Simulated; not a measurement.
# Surface bands of WSi₂(001)

A film of WSi₂ (space group I4/mmm) with (001) faces, 12 atomic planes thick (a = 3.214 Å in the plane). Dots are coloured by the share of each state in the outer layers of the two faces and the vacuum beyond; lines join the levels by number. Calculated with the PBE functional (a plane-wave cutoff of 420 eV and 12 × 12 × 1 k-points). Zero is the Fermi level.

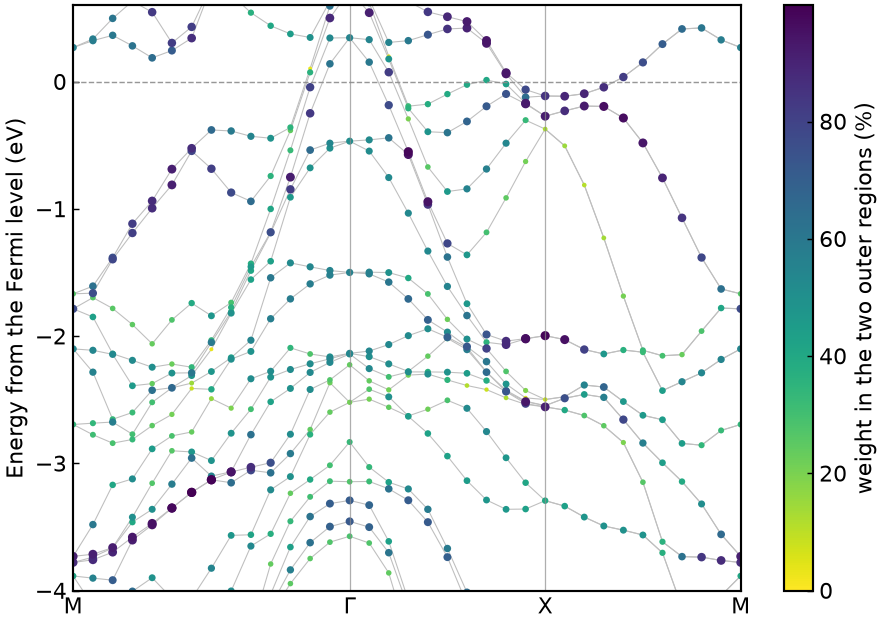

**Which states would you call surface states, and how can you tell?** Those with their weight in the outer layers and next to none in the middle, such as the level at −2.00 eV at X. With only 12 planes, though, a film level with a node in the middle can look much the same.

**Why are there so many separate lines?** The slab is 12 atomic planes thick, so each bulk band appears as a bundle of standing waves across the film.

Levels at the labelled points that keep to the outer layers:

| point | energy (eV) | weight in the two outer regions (%) | weight in the middle region (%) |
| --- | --- | --- | --- |
| X | −2.00 | 99 | 0 |
| X | −0.27 | 92 | 6 |
| M | −3.73 | 91 | 7 |
| X | −2.56 | 91 | 7 |

For comparison, half of all levels shown have more than 52 % of their weight in the outer regions and more than 42 % in the middle one. In a film of 12 planes other surface states can reach the middle too and so miss this list.

Spin–orbit coupling is left out; with W it would split and shift some states.

Measured cost: 50 s on 4 threads of AMD EPYC (Zen 3), shared host (SCF, states at listed k-points and DOS, PBE, Si2W, 12 atoms, k-mesh 12×12×1, cutoff 420 eV).
